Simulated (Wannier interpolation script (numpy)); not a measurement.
# Spin Hall conductivity of HfRu as the cell is strained

HfRu (space group Pm3̄m, No. 221); a = 3.233 Å. The run is a PBE calculation with spin–orbit coupling in the unnamed code; Wannier functions (4 × 4 × 4 k-points) carry it to the 64 × 64 × 64 points of the sum, with Fermi occupations at 300 K. In σ^z_xy the upper letter is the direction of the spin, the lower ones those of current and field. The unit, (ħ/e) S/cm, gives half the numbers of ħ/2e. The other runs scale all edges of this cell.

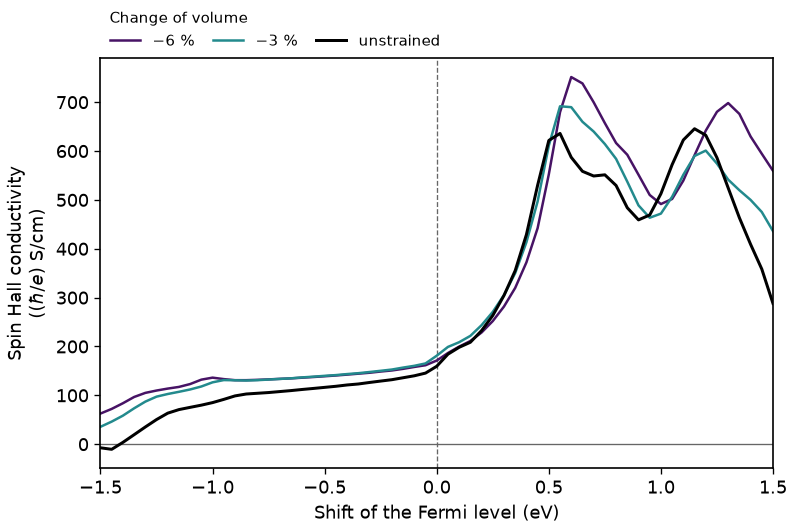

```
change of volume  cell volume (Å³)  spin Hall conductivity σ^z_xy at the Fermi level ((ħ/e) S/cm)
            −6 %             31.76                                                            171
            −3 %             32.78                                                            181
      unstrained             33.79                                                            159
```

At the Fermi level the spin Hall conductivity σ^z_xy doesn't change in one direction: it is highest, 181 (ħ/e) S/cm, at −3 % and lowest, 159 (ħ/e) S/cm, in the unstrained cell. Each curve has its own Fermi level as zero. The sums over the strained cells run over 64 × 64 × 64 or 68 × 68 × 68 points. This is the intrinsic part alone; skew scattering and side jump are left out.

What the underlying runs cost (Wannier interpolation script, PBE, spin-orbit, HfRu, 2 atoms, k-mesh 4×4×4, cutoff 420 eV), all on 2 threads of Arm Neoverse V1, shared host:

| run | runs | wall time |
| --- | --- | --- |
| sums over meshes up to 64×64×64 | 2 | 44 to 55 s each |
| sums over meshes up to 68×68×68 | 1 | 56 s |

Each time is that of one step. Some steps read the files of earlier runs, which need not all be listed here.
